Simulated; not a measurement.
# Neighbours in GdPd₃, shell by shell

GdPd₃ in the cubic space group Pm3̄m, with a = 4.071 Å. The picture shows the structure after relaxing cell and atoms with PBEsol.

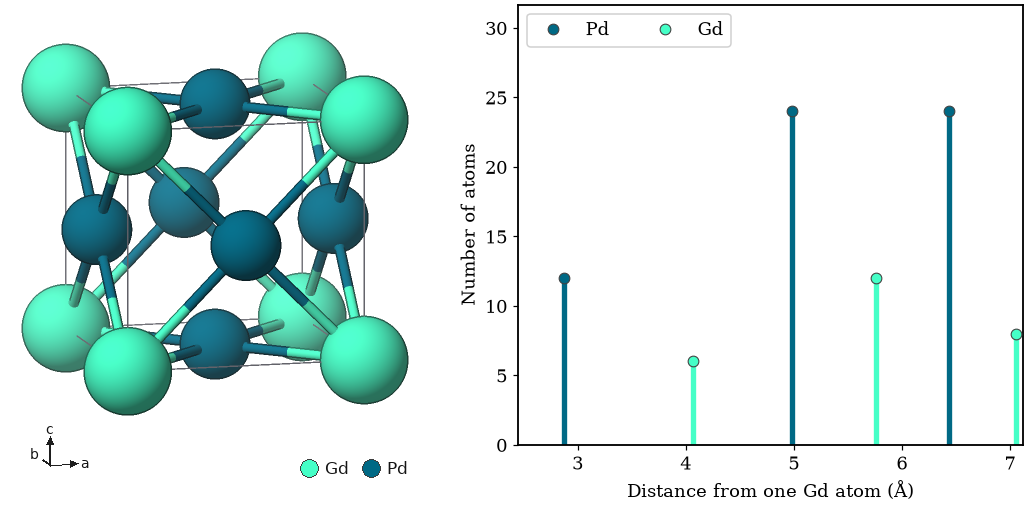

Counting outward from one Gd, the atoms come in shells: 12 Pd at 2.88 Å, 6 Gd at 4.07 Å, 24 Pd at 4.99 Å and 12 Gd at 5.76 Å. A pair distribution function has its peaks at these distances, each broadened by the atoms' motion. The nearest other Gd atoms lie 4.07 Å away, 1.41 times as far as the first shell.

| distance (Å) | element | atoms |
| --- | --- | --- |
| 2.879 | Pd | 12 |
| 4.071 | Gd | 6 |
| 4.987 | Pd | 24 |
| 5.758 | Gd | 12 |
| 6.438 | Pd | 24 |
| 7.052 | Gd | 8 |

Measured cost: 18 s on 4 threads of Intel Xeon Platinum 8488C (Sapphire Rapids), shared host (cell relaxation, PBEsol, spin-polarised, GdPd3, 4 atoms, k-mesh 8×8×8, cutoff 420 eV).
